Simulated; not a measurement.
**The vacancy V_Br (site 1) in SrBr2 (Pnma) at charge −1**

One charge state (−1) of a vacancy in SrBr2 (Pnma), run in a cell of 72 host atoms with 1 Br taken out.

Calculated with an electronic-structure code; plane-wave PAW DFT, PBEsol; relaxation and single points of a defect supercell at fixed charge in a uniform background.

## Step 1: Set-up

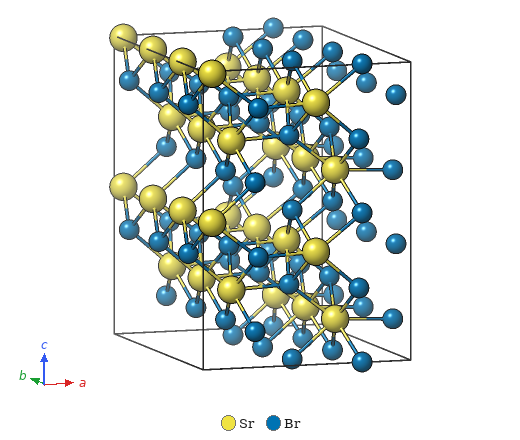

The cell as given, slightly off an axis (strontium yellow, bromine blue). Bonds to atoms that aren't drawn are left out. Some periodic images of atoms are drawn too.

The cell holds 71 atoms: 24 Sr and 47 Br. Cell: a = 11.228 Å, b = 14.057 Å, c = 15.403 Å, α = 90.0°, β = 90.0°, γ = 90.0°. It derives from SrBr2 (space group Pnma). Nearest the centre at fractional (0.625, 0.417, 0.440): Sr4 at 3.04 Å, Sr28 at 3.04 Å, Sr36 at 3.05 Å, Br11 at 3.79 Å, Br34 at 3.79 Å, Br30 at 3.84 Å, Br41 at 3.87 Å, Br5 at 4.06 Å. The cell carries charge −1.

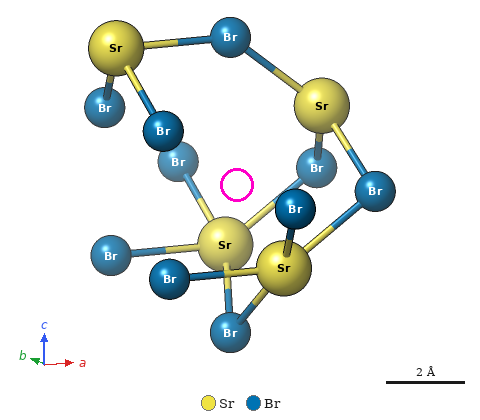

The atoms within 5 Å of the centre. A ring marks the centre wherever it is empty.

Coordinates:

```xyz
71
Lattice="11.2284 0.0000 0.0000 0.0000 14.0567 0.0000 0.0000 0.0000 15.4034" Properties=species:S:1:pos:R:3 pbc="T T T"
Sr    9.3400    1.1714    1.0496
Sr    1.8883    3.5142    6.6521
Sr    3.7258    1.1714    2.8012
Sr    7.5025    3.5142    4.9005
Br    4.3842    3.5142    4.7567
Br    6.8442    1.1714    2.9450
Br    1.4026    1.1714    4.7745
Br    1.2300    1.1714    0.9059
Br    7.0168    1.1714    6.7780
Br    9.8258    3.5142    2.9272
Br    9.9984    3.5142    6.7958
Br    4.2116    3.5142    0.9236
Sr    9.3400    1.1714    8.7513
Sr    1.8883    3.5142   14.3538
Sr    3.7258    1.1714   10.5029
Sr    7.5025    3.5142   12.6022
Br    4.3842    3.5142   12.4584
Br    6.8442    1.1714   10.6466
Br    1.4026    1.1714   12.4762
Br    1.2300    1.1714    8.6076
Br    7.0168    1.1714   14.4797
Br    9.8258    3.5142   10.6289
Br    9.9984    3.5142   14.4975
Br    4.2116    3.5142    8.6253
Sr    9.3400    5.8570    1.0496
Sr    1.8883    8.1997    6.6521
Sr    3.7258    5.8570    2.8012
Sr    7.5025    8.1997    4.9005
Br    4.3842    8.1997    4.7567
Br    6.8442    5.8570    2.9450
Br    1.4026    5.8570    4.7745
Br    1.2300    5.8570    0.9059
Br    9.8258    8.1997    2.9272
Br    9.9984    8.1997    6.7958
Br    4.2116    8.1997    0.9236
Sr    9.3400    5.8570    8.7513
Sr    1.8883    8.1997   14.3538
Sr    3.7258    5.8570   10.5029
Sr    7.5025    8.1997   12.6022
Br    4.3842    8.1997   12.4584
Br    6.8442    5.8570   10.6466
Br    1.4026    5.8570   12.4762
Br    1.2300    5.8570    8.6076
Br    7.0168    5.8570   14.4797
Br    9.8258    8.1997   10.6289
Br    9.9984    8.1997   14.4975
Br    4.2116    8.1997    8.6253
Sr    9.3400   10.5425    1.0496
Sr    1.8883   12.8853    6.6521
Sr    3.7258   10.5425    2.8012
Sr    7.5025   12.8853    4.9005
Br    4.3842   12.8853    4.7567
Br    6.8442   10.5425    2.9450
Br    1.4026   10.5425    4.7745
Br    1.2300   10.5425    0.9059
Br    7.0168   10.5425    6.7780
Br    9.8258   12.8853    2.9272
Br    9.9984   12.8853    6.7958
Br    4.2116   12.8853    0.9236
Sr    9.3400   10.5425    8.7513
Sr    1.8883   12.8853   14.3538
Sr    3.7258   10.5425   10.5029
Sr    7.5025   12.8853   12.6022
Br    4.3842   12.8853   12.4584
Br    6.8442   10.5425   10.6466
Br    1.4026   10.5425   12.4762
Br    1.2300   10.5425    8.6076
Br    7.0168   10.5425   14.4797
Br    9.8258   12.8853   10.6289
Br    9.9984   12.8853   14.4975
Br    4.2116   12.8853    8.6253
```

Screening for the image-charge correction: ε∞ = (3.26, 3.26, 3.29), ε0 = (6.43, 6.55, 6.35), from a response run on this crystal (DFPT, PBEsol) at that run's own cell.

The cell's shortest repeat is 11.2 Å.

The total moment is held at 2 μB.

## Step 2: Geometry, PBEsol

Each atom starts 0.05 Å or so off its site in a random direction: a symmetric start keeps its symmetry, and would miss off-centre moves and Jahn–Teller distortions. Forces are taken at one point at (¼, ¼, ¼). The cell holds 1 electron more than the neutral one, with a uniform background that keeps it neutral on the whole. The moment is locked at 2 μB to get this spin state; other moments, where tried, are runs of their own.

qm1_M2.relax/input.yaml

```yaml
crystal:
  lattice:
    - [11.2283681, 0.0, 0.0]
    - [0.0, 4.68556281, 0.0]
    - [0.0, 0.0, 7.70168959]
  atoms:
    - { symbol: Sr, position: [0.83182333, 0.25, 0.13628497] }
    - { symbol: Sr, position: [0.16817667, 0.75, 0.86371503] }
    - { symbol: Sr, position: [0.33182333, 0.25, 0.36371503] }
    - { symbol: Sr, position: [0.66817667, 0.75, 0.63628497] }
    - { symbol: Br, position: [0.39045606, 0.75, 0.61762279] }
    - { symbol: Br, position: [0.60954394, 0.25, 0.38237721] }
    - { symbol: Br, position: [0.12491414, 0.25, 0.6199282] }
    - { symbol: Br, position: [0.10954394, 0.25, 0.11762279] }
    - { symbol: Br, position: [0.62491414, 0.25, 0.8800718] }
    - { symbol: Br, position: [0.87508586, 0.75, 0.3800718] }
    - { symbol: Br, position: [0.89045606, 0.75, 0.88237721] }
    - { symbol: Br, position: [0.37508586, 0.75, 0.1199282] }
  supercell: [1, 3, 2]
  defects: [{ vacancy: 32 }]
total_charge: -1
basis:
  ecutwfc: 420
  xc_grid: 2
hamiltonian:
  xc: pbesol
  pseudopotentials: { kind: paw, paw: { folder: soft_1 }, xc_functional: pbe }
kpoints:
  mp_grid: { grid: [1, 1, 1], shift: [0.25, 0.25, 0.25] }
magnetization:
  spin_polarized: true
  initial_magnetization: 2
  spin_locking: { lock_magnetization: hard }
scf:
  occupations: { method: fixed }
  max_iter: 80
output:
  forces: true
  charged_corrections: { epsilon: [3.26, 3.26, 3.29], static_epsilon: [6.43, 6.55, 6.35] }
relax:
  f_tol: 0.02
  max_steps: 80
  random_displacement: { amplitude: 0.05, seed: 7258 }
checkpoint:
  write: "../qm1_M2.relax.run"
  compress: false
  write_wavefunctions: true
  write_every: 100000
```

Started as:

```console
> dft run input.yaml --threads 4 --pin off --max-ram 15073MiB --backend cpu --events-out ev --progress --plain --runs-dir out
```

Numbers of over 12 decimals in the logs are rounded to 6 here.

Log:

```text
[... repeated set-up lines and file paths are left out, and long positions are rounded to six places ...]
Engine: dft, aarch64-unknown-linux-gnu
Pseudopotentials: kind: paw
Pseudopotential: Sr, paw, valence charge 10, recommended cutoff 420 eV (normal), soft_1/Sr.paw
Pseudopotential: Br, paw, valence charge 7, recommended cutoff 420 eV (normal), soft_1/Br.paw
Functional definition: PBEsol
  exchange = pbesol_x
  correlation = pbesol_c
Crystal: 71 atoms, lattice volume = 2431.172 Å³
Basis set: ecut = 420 eV, 47533 PW (Γ), exchange–correlation on 160×192×216 points (8 copies of the dense FFT grid, shifted against one another)
Bands: 357, of which v1, the nominal top of the filled ones, is band 285 counted from 1 (284 counted from 0)
Symmetry: 1 space group operations
k-points: 1
Non-local potential: Sr, projectors of the file, l = 0: 3, l = 1: 2, l = 2: 2
Non-local potential: Br, projectors of the file, l = 0: 2, l = 1: 2, l = 2: 2
PAW form: soft (Blöchl's): semilocal exchange-correlation on the pseudo side does not see the compensation charge
PAW frozen core: Sr, regenerated for the run's functional, and the local potential with it (the file was generated under x = pbe(κ = 0.804, μ = 0.219515), c = pbe(β = 0.066725))
PAW frozen core: Br, regenerated for the run's functional, and the local potential with it (the file was generated under x = pbe(κ = 0.804, μ = 0.219515), c = pbe(β = 0.066725))
PAW one-centre angular grid: Sr, 110 points (default); XC on 64 Gauss nodes
PAW one-centre angular grid: Br, 110 points (default); XC on 64 Gauss nodes
Initial density: superposition of atomic densities (chi_scale 0.1, normalization cell, long waves kept (reshape's long-wave potential 0.20 eV rms))
Starting moments: Σ|m| = 2 μB on 71 of 71 sites
Initial wavefunctions: pseudopotential atomic-orbital guess
Functional: x = pbesol(κ = 0.804, μ = 0.123457), c = pbesol(β = 0.046)
SCF iter   1: F=—  HF=-212603.524731 eV  |F-HF|=—  |Δ(HF+E_count)|=         —  Δρ=1.91e-2 (↑1.91e-2 ↓1.87e-2)  dr2=9.27e1  dr2_m=8.03e-2  M=2.000 μB ∫|m|=2.028 μB  β_m=0.30  ethr=3.10e-3  ⟨swp⟩=11.0  Hψ=3702  notcnv=0  defer=138
preconditioner: auto → Resta (q_TF=auto, 2.142 Å⁻¹)  ε∞=5.0  [insulator: Δε(μ)=0.054 eV  Ē_g=6.354 eV  n_scr=396 (ndim 8)  ℏωp=12.7 eV  f_vac=0.017  ε∞_Penn≈5.0]
spin=Collinear: Resta preconditioning applied to the charge; magnetization (m = ρ↑ − ρ↓) channel mixes plain (no charge-response kernel on spin).
SCF iter   2: F=—  HF=-212585.227202 eV  |F-HF|=—  |Δ(HF+E_count)|=    1.83e1  Δρ=1.21e-2 (↑1.21e-2 ↓1.19e-2)  dr2=4.02e1  dr2_m=3.59e-2  M=2.000 μB ∫|m|=2.144 μB  β_m=0.57  ethr=3.10e-3  ⟨swp⟩=6.5  Hψ=1127  notcnv=0  defer=132
SCF iter   3: F=—  HF=-212570.983190 eV  |F-HF|=—  |Δ(HF+E_count)|=    1.42e1  Δρ=3.04e-3 (↑2.99e-3 ↓3.04e-3)  dr2=1.91e0  dr2_m=7.84e-3  M=2.000 μB ∫|m|=2.039 μB  β_m=0.78  ethr=3.10e-3  ⟨swp⟩=8.0  Hψ=1681  notcnv=0  defer=140
SCF iter   4: F=—  HF=-212570.869469 eV  |F-HF|=—  |Δ(HF+E_count)|=   1.14e-1  Δρ=1.17e-3 (↑1.11e-3 ↓1.17e-3)  dr2=2.27e-1  dr2_m=6.95e-4  M=2.000 μB ∫|m|=2.038 μB  β_m=0.82  ethr=3.35e-4  ⟨swp⟩=8.0  Hψ=2057  notcnv=0  defer=141
SCF iter   5: F=—  HF=-212570.871855 eV  |F-HF|=—  |Δ(HF+E_count)|=   2.39e-3  Δρ=3.52e-4 (↑3.38e-4 ↓3.52e-4)  dr2=2.21e-2  dr2_m=2.30e-4  M=2.000 μB ∫|m|=2.045 μB  β_m=0.91  ethr=3.98e-5  ⟨swp⟩=5.5  Hψ=981  notcnv=0  defer=140
SCF iter   6: F=—  HF=-212570.897601 eV  |F-HF|=—  |Δ(HF+E_count)|=   2.57e-2  Δρ=1.06e-4 (↑1.06e-4 ↓8.89e-5)  dr2=3.10e-3  dr2_m=2.34e-5  M=2.000 μB ∫|m|=2.046 μB  β_m=0.96  ethr=3.88e-6  ⟨swp⟩=8.0  Hψ=971  notcnv=0  defer=141
SCF iter   7: F=—  HF=-212570.903007 eV  |F-HF|=—  |Δ(HF+E_count)|=   5.41e-3  Δρ=3.27e-5 (↑3.27e-5 ↓3.02e-5)  dr2=2.28e-4  dr2_m=1.57e-6  M=2.000 μB ∫|m|=2.046 μB  β_m=0.98  ethr=5.45e-7  ⟨swp⟩=5.5  Hψ=1117  notcnv=0  defer=140
SCF iter   8: F=—  HF=-212570.903483 eV  |F-HF|=—  |Δ(HF+E_count)|=   4.76e-4  Δρ=1.01e-5 (↑1.01e-5 ↓9.62e-6)  dr2=1.79e-5  dr2_m=2.27e-7  M=2.000 μB ∫|m|=2.045 μB  β_m=0.99  ethr=4.00e-8  ⟨swp⟩=5.5  Hψ=1153  notcnv=0  defer=140
SCF iter   9: F=-212570.903507 eV  HF=-212570.903505 eV  |F-HF|=2.11e-6  |Δ(HF+E_count)|=   2.18e-5  Δρ=3.44e-6 (↑3.44e-6 ↓3.07e-6)  dr2=2.53e-6  dr2_m=2.15e-8  M=2.000 μB ∫|m|=2.045 μB  ethr=1.75e-9  ⟨swp⟩=7.5  Hψ=2208  notcnv=0
SCF 1 converged in 9 iterations: F = -212570.903507 eV  dr2 = 2.53e-6
  greatest PAW one-centre occupation: 0.987 electrons in one spin orbital (limit 2), on the Sr atom at site 3 (counted from 0), in its partial waves of l = 0
relax step   1: F+E_penalty+E_count = -212570.90350734 eV  Δ(F+E_penalty+E_count) = +0.000e0 eV  max|allowed force component| = 3.187e-1 eV/Å  Δτ_max = 0.0000 Å  (9 SCF iters, dr2 threshold 1.00e-5 eV, accepted)
[... the SCF cycles and remarks between the steps are left out from here to the last step ...]
relax step   2: F+E_penalty+E_count = -212571.18704720 eV  Δ(F+E_penalty+E_count) = -2.835e-1 eV  max|allowed force component| = 1.076e-1 eV/Å  Δτ_max = 0.1308 Å  (7 SCF iters, dr2 threshold 6.35e-6 eV, accepted)
relax step   3: F+E_penalty+E_count = -212571.23919859 eV  Δ(F+E_penalty+E_count) = -5.215e-2 eV  max|allowed force component| = 9.338e-2 eV/Å  Δτ_max = 0.2000 Å  (9 SCF iters, dr2 threshold 7.23e-7 eV, accepted)
relax step   4: F+E_penalty+E_count = -212571.27411974 eV  Δ(F+E_penalty+E_count) = -3.492e-2 eV  max|allowed force component| = 8.368e-2 eV/Å  Δτ_max = 0.0502 Å  (7 SCF iters, dr2 threshold 9.94e-7 eV, accepted)
relax step   5: F+E_penalty+E_count = -212571.29481341 eV  Δ(F+E_penalty+E_count) = -2.069e-2 eV  max|allowed force component| = 1.032e-1 eV/Å  Δτ_max = 0.1260 Å  (7 SCF iters, dr2 threshold 5.28e-6 eV, accepted)
relax step   6: F+E_penalty+E_count = -212571.30957788 eV  Δ(F+E_penalty+E_count) = -1.476e-2 eV  max|allowed force component| = 5.164e-2 eV/Å  Δτ_max = 0.0498 Å  (6 SCF iters, dr2 threshold 8.55e-6 eV, accepted)
relax step   7: F+E_penalty+E_count = -212571.29191610 eV  Δ(F+E_penalty+E_count) = +1.766e-2 eV  max|allowed force component| = 1.362e-1 eV/Å  Δτ_max = 0.1797 Å  (7 SCF iters, dr2 threshold 6.68e-7 eV, rejected (line search))
relax step   8: F+E_penalty+E_count = -212571.31534819 eV  Δ(F+E_penalty+E_count) = -5.770e-3 eV  max|allowed force component| = 4.008e-2 eV/Å  Δτ_max = 0.0592 Å  (8 SCF iters, accepted)
relax step   9: F+E_penalty+E_count = -212571.31722870 eV  Δ(F+E_penalty+E_count) = -1.881e-3 eV  max|allowed force component| = 8.035e-3 eV/Å  Δτ_max = 0.0248 Å  (6 SCF iters, dr2 threshold 4.02e-7 eV, accepted)
iter 1 solved again at ethr=1.55e-11 eV; its pass at ethr=3.10e-3 eV (dr2=8.85e-8 eV) is discarded
SCF iter   1: F=—  HF=-212571.317229 eV  |F-HF|=—  |Δ(HF+E_count)|=         —  Δρ=7.19e-7 (↑7.19e-7 ↓6.21e-7)  dr2=8.85e-8  dr2_m=1.30e-9  M=2.000 μB ∫|m|=2.031 μB  β_m=0.30  ethr=1.55e-11  ⟨swp⟩=1.0  Hψ=1744  notcnv=0  defer=137
iter 2 did not close the SCF: its close was put off for a magnetic moment that had not settled (scf_convergence_deferred on its scf_iter line)
SCF iter   2: F=-212571.317229 eV  HF=-212571.317229 eV  |F-HF|=5.75e-8  |Δ(HF+E_count)|=   2.78e-8  Δρ=5.57e-7 (↑5.57e-7 ↓4.79e-7)  dr2=5.76e-8  dr2_m=7.71e-10  M=2.000 μB ∫|m|=2.031 μB  β_m=0.65  ethr=1.55e-11  ⟨swp⟩=3.5  Hψ=1481  notcnv=0
SCF iter   3: F=-212571.317229 eV  HF=-212571.317229 eV  |F-HF|=5.03e-9  |Δ(HF+E_count)|=   7.40e-8  Δρ=1.30e-7 (↑1.30e-7 ↓1.17e-7)  dr2=4.83e-9  dr2_m=1.15e-11  M=2.000 μB ∫|m|=2.031 μB  ethr=1.01e-11  ⟨swp⟩=2.5  Hψ=2178  notcnv=0
SCF 10 converged in 3 iterations: F = -212571.317229 eV  dr2 = 4.83e-9
relax step  10: F+E_penalty+E_count = -212571.31722874 eV  Δ(F+E_penalty+E_count) = -3.458e-8 eV  max|allowed force component| = 7.976e-3 eV/Å  Δτ_max = 0.0000 Å  (3 SCF iters, accepted)
NSCF: frozen V_eff on 1 k-points
the band table was solved once a step of the walk had ended and its energy, with any forces and stress, was formed, with the checks that follow a solve (3825 applications of the Hamiltonian). They found nothing against the state; [...]
SCF converged after 3 iterations
Magnetization: 2.0000 μB (286.0000 up, 284.0000 down)
Absolute magnetization: 2.0295 μB (∫|ρ↑−ρ↓|, with the PAW one-centre terms)
Spin contamination: 0.0019 ħ² per cell (⟨S²⟩ above its minimum at these occupations)
Per-site moments (μB) at R_I (Å): [(0.00110193, 1.252462), (0.00207606, 1.249814), (0.00115975, 1.253514), [... 68 left out ...]
Free energy (F): -212571.317229 eV
Harris-Foulkes:  -212571.317229 eV  (|F-HF|=5.03e-9)
Internal energy: -212571.317229 eV  (E = F + TS)
E sigma→0 (E₀):  -212571.317229 eV
Fermi energy:    7.243865 (↑ 7.272691, ↓ 2.647208) eV
--- Per-component energies (eV) ---
  E_band       = -3767.715569
  E_kinetic    = 11814.211669
  E_local      = -28836.941668  (includes V_loc(G=0)·N_el)
  E_nonlocal   = 8063.782904
  E_hartree    = 7689.753801
  E_xc         = -13366.020737
  E_vxc        = -8898.473124  (∫ρ·V_xc dr)
  E_paw        = -170003.416064  (= ΣΔE_a)
  E_vpaw       = -1289.802581  (= ΣTr[D̂ρ^β])
  E_aug_tail   = -0.000400  (compensation charges beyond the density's cutoff)
  E_ewald      = -27940.247816
  E_core_change = 7.561083  (= ΣΔE_core)
  E_smearing   = -0.000000  (= −TS)
  E_closure    = 0.000000  (closes the sum)
  E_deformation_potential = -10.673072  (in the stress; not in F)
  Σ components = -212571.317229   (vs F -212571.317229, Δ=0.00e0)
--- Forces (eV/Å), atoms counted from 1 ---
  atom   1  Sr     0.00189274     0.00036758    -0.00113300
  atom   2  Sr    -0.00019530    -0.00096647    -0.00074926
  [... 1 atom left out ...]
  atom   4  Sr    -0.00113545     0.00797553     0.00283143
  atom   5  Br    -0.00027081    -0.00204647    -0.00113222
  [... 5 atoms left out ...]
  atom  11  Br     0.00077616     0.00229711    -0.00042509
  [... 16 atoms left out ...]
  atom  28  Sr     0.00252486    -0.00602497    -0.00154903
  atom  29  Br     0.00252161     0.00166956    -0.00087632
  atom  30  Br    -0.00309495     0.00147968    -0.00128222
  [... 3 atoms left out ...]
  atom  34  Br    -0.00364413    -0.00195938     0.00197532
  [... 1 atom left out ...]
  atom  36  Sr    -0.00113162     0.00101777    -0.00268134
  [... 4 atoms left out ...]
  atom  41  Br     0.00189821     0.00000017    -0.00185415
  [... 5 atoms left out ...]
  atom  47  Br    -0.00094906     0.00032886    -0.00128017
  [... 24 atoms left out ...]
  max |Σ_I F_I| component: 8.18e-5 eV/Å
--- Charged-cell corrections in eV (Makov–Payne, q = -1.000 e, ε = [6.430, 6.550, 6.350]) ---
  F (periodic)     = -212571.317229  (uncorrected; the corrections below are reported, never added to it)
  E_corr1          = +0.229233  (monopole, q²α_M/2ε̄L, of the cell on which ε is isotropic)
  F Makov-Payne    = -212571.087995  (F + E_corr1; no measured alignment; for a localised charge, not one spread in a band: unchecked)
  no potential alignment in this run, which stands beside a crystal: run the host's input off dft write-host-input, and read the two finished runs by dft place-levels (neither reads a slab, a wire or a sheet, whose cell leaves a vacuum)
--- Band table (eV) ---
  k-point 0 ↑: bands = ["-30.5148", "-30.5136", "-30.5121", "-30.5090", [... 349 left out ...] "9.3750", "9.3817", "9.3903", "9.4093"]
  k-point 0 ↓: bands = ["-30.5142", "-30.5129", "-30.5117", "-30.5086", [... 349 left out ...] "9.3974", "9.4080", "9.4317", "9.4415"]
--- Relaxed structure (10 steps of the walk, 9 accepted, 0 SCFs on fresh bases) ---
  F+E_penalty+E_count = -212571.31722874 eV   max|allowed force component| = 7.976e-3 eV/Å
  atoms:
    - { symbol: Sr, position: [0.831593, 0.083832, 0.067002] }
    - { symbol: Sr, position: [0.166875, 0.252149, 0.433246] }
    [... 1 atom left out ...]
    - { symbol: Sr, position: [0.674584, 0.256710, 0.319285] }
    - { symbol: Br, position: [0.393531, 0.251981, 0.311197] }
    [... 5 atoms left out ...]
    - { symbol: Br, position: [0.890532, 0.250600, 0.442299] }
    [... 16 atoms left out ...]
    - { symbol: Sr, position: [0.671061, 0.574180, 0.335281] }
    - { symbol: Br, position: [0.394755, 0.580897, 0.309881] }
    - { symbol: Br, position: [0.607965, 0.417678, 0.191828] }
    [... 3 atoms left out ...]
    - { symbol: Br, position: [0.908561, 0.587793, 0.432703] }
    [... 1 atom left out ...]
    - { symbol: Sr, position: [0.818517, 0.429718, 0.557152] }
    [... 4 atoms left out ...]
    - { symbol: Br, position: [0.604769, 0.415584, 0.688976] }
    [... 5 atoms left out ...]
    - { symbol: Br, position: [0.381920, 0.582695, 0.561619] }
    [... 24 atoms left out ...]
```

Elapsed: 16 min, on 4 threads of Arm Neoverse V1, shared host; peak memory 7.9 GiB; 64 min of CPU time.

The steps of the relaxation:

```
step  energy less that of the first step (eV)  largest force component (eV/Å)
   1                                   0.0000                          0.3187
   2                                  -0.2835                          0.1076
   3                                  -0.3357                          0.0934
   4                                  -0.3706                          0.0837
   5                                  -0.3913                          0.1032
   6                                  -0.4061                          0.0516
   7                                  -0.3884                          0.1362
   8                                  -0.4118                          0.0401
   9                                  -0.4137                          0.0080
  10                                  -0.4137                          0.0080
```

Relaxation step 7 was tried and not accepted.

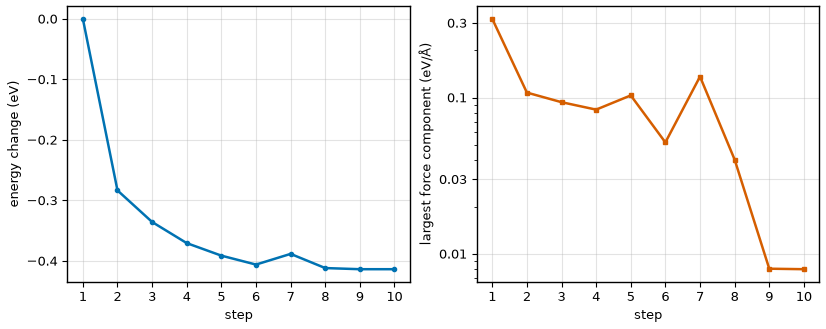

Energy and largest force along the relaxation.

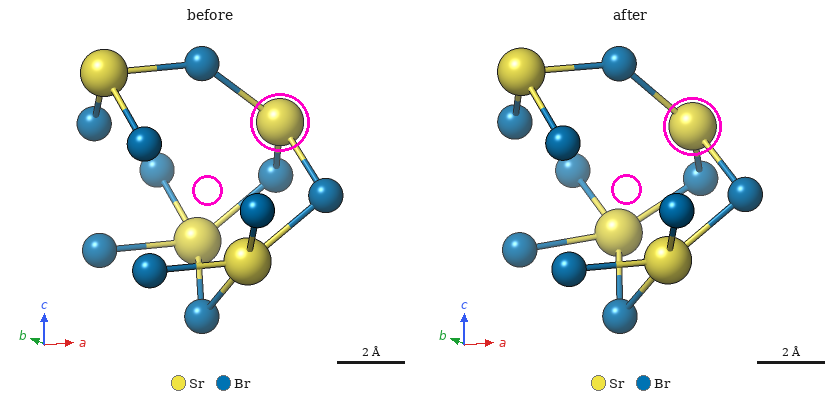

Before and after: the atoms that start within 5 Å of the centre. Sr36, which moves most, is ringed if it is among them. A ring with no atom in it marks the empty centre.

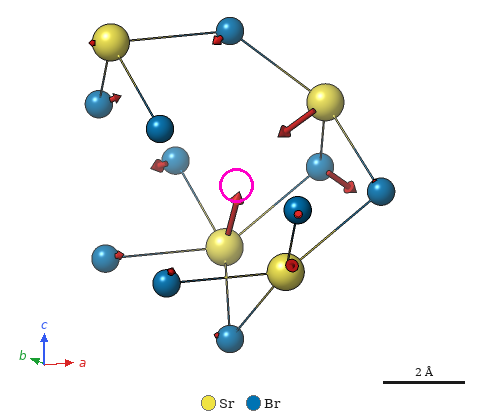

Displacements in the relaxation from the typed sites near the centre, exaggerated, the mean shift taken out; the longest in the cell stands for 0.30 Å. A ring marks the centre wherever it is empty.

The atoms that moved most (Å, from the sites as typed, ahead of the random displacement, the mean shift of all atoms taken out):

```
atom      dx      dy      dz  length
Sr36  -0.159   0.181  -0.171   0.295
Sr28   0.023  -0.131   0.262   0.294
Br34   0.194   0.060  -0.132   0.242
Sr60  -0.105  -0.195  -0.053   0.228
Br22  -0.076   0.079  -0.101   0.149
Br45   0.101  -0.051   0.061   0.128
Br56  -0.066   0.095  -0.040   0.122
Br69  -0.057  -0.079  -0.056   0.112
```

The largest force component ends at 0.0080 eV/Å, within the tolerance of 0.02 eV/Å. The energy fell by 0.41 eV, counted from the randomly displaced start.

Neighbours of the ideal centre at the end:

```
atom  distance (Å)
Sr28         2.788
Sr36         2.831
 Sr4         2.971
Br11         3.788
Br30         3.828
Br41         3.841
Br34         3.993
Br29         4.003
 Br5         4.006
Br47         4.049
```

(Part 1 of 2 ends here.)

[Logs are printed without paths, hosts, clocks, repeated set-up lines and the standing remarks that a program may print on its own settings, such as how far it seeks lower states.]

[Hosts, paths, dates, database ids (printed as entryN), source tags and the programs' standing remarks are cut or masked in the printed files.]

[A defect's name tells the site on which it was built; relaxed atoms can leave that site.]

[For some hosts the program warned that the k-mesh of the response run may be too coarse for force constants and the static dielectric constant; such warnings are not shown here.]
